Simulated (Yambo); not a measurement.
System: zincblende GaN, space group F-43m (No. 216), 2 atoms in the primitive cell; cubic a = 4.507 Å. Starting point: PBE, unnamed-code NC SR PBE, no spin polarisation, no spin-orbit coupling, 4×4×4 k mesh, 748 eV cutoff, fixed occupations (Yambo). Many-body step: G0W0 with frequency dependence of W plasmon pole, bands in the response 89, bands in the self-energy 89, cutoff of the response matrix 8 Ry and cutoff of exchange and Vxc 55 Ry.

In PBE the smallest gap over these k points is 1.64 eV, with direct gaps of 1.64 eV at Γ, 5.54 eV at L and 6.05 eV at X.

Q: What does G0W0 give?

A: Over the k points that were corrected, the smallest gap goes from 1.64 eV in PBE (direct at Γ) to 1.79 eV in G0W0 (direct at Γ), a change of +0.15 eV (+9 %). Counted from the valence top, the lowest empty level moves by +0.15 eV at Γ, +0.21 eV at L and +0.19 eV at X; over the 8 points that were corrected the shifts run from +0.15 to +0.69 eV: a spread of 0.54 eV on a mean of 0.34 eV, so one scissor shift doesn't describe this level. The top filled level also moves against the valence top, by −0.78 eV at W. Down to 7.1 eV under the top, the filled levels drop by about 0.16 eV more for each eV of depth, so the valence band is stretched by about 16 %.

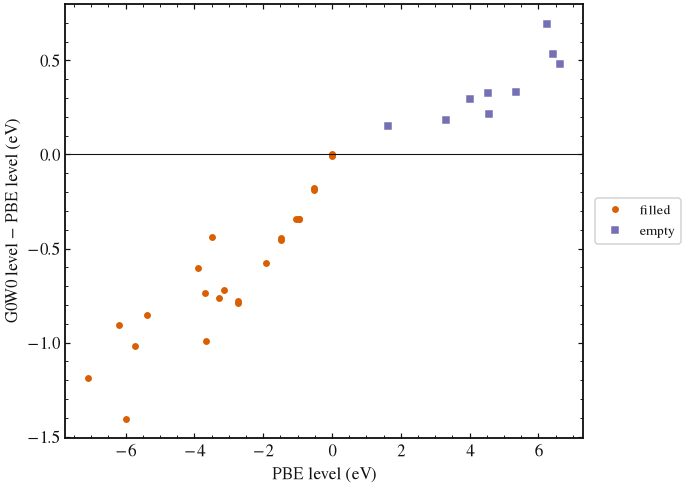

Change of each level from PBE to G0W0 against its PBE energy, both sets counted from their own valence top.

```
k point  PBE direct gap (eV)  G0W0 direct gap (eV)
      Γ                 1.64                  1.79
      L                 5.54                  6.09
      X                 6.05                  7.02
```

The k mesh is coarse (spacing up to 0.60 Å⁻¹), so the values aren't converged. The potentials hold a filled d shell without the s and p states of that shell, which can shift GW and Hartree-Fock gaps by tenths of an eV. The screening block or the number of bands is too small for a converged GW gap. The usual form of GaN is wurtzite. Bands, cutoffs and mesh are finite, so these values aren't at the basis limit.

The Yambo run behind this (2 atoms in its input) took 73 s of wall time on one thread of Arm Neoverse V2. The host was shared with other jobs, which can slow a run. The ground-state run before it isn't counted.
